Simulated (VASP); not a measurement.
# Bands of Al₂Cu along high-symmetry lines

Al₂Cu, cubic, space group Fm3̄m (No. 225), with a = 5.725 Å. The bands below were computed with r²SCAN in VASP (7 × 7 × 7 k-points). Zero is the Fermi level.

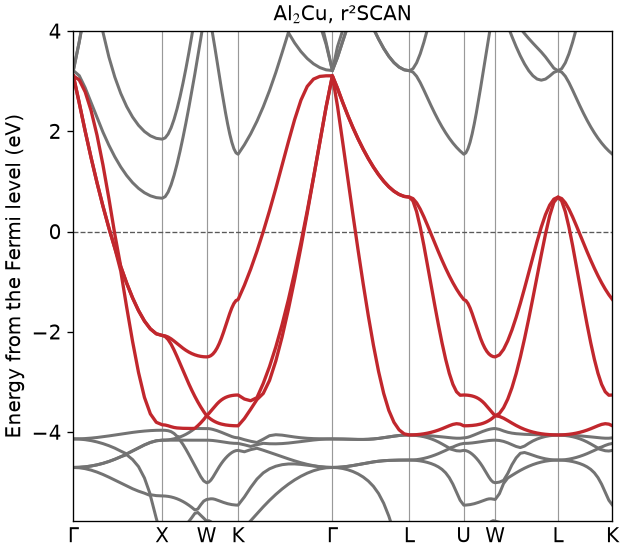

Three bands cross the Fermi level on these lines, so there is no gap. The lowest of them runs from −4.06 eV at L to 3.11 eV at Γ. Another, higher up, runs from −3.67 eV at W to 3.11 eV at Γ. The structure is taken as given: this run doesn't tell whether it is the form that the compound takes at room conditions.

Run time: 65 s on 2 MPI ranks of Intel Xeon 6975P-C (Granite Rapids), shared host (VASP, SCF and bands, r2SCAN, Al2Cu, 3 atoms, k-mesh 7×7×7, cutoff 400 eV).
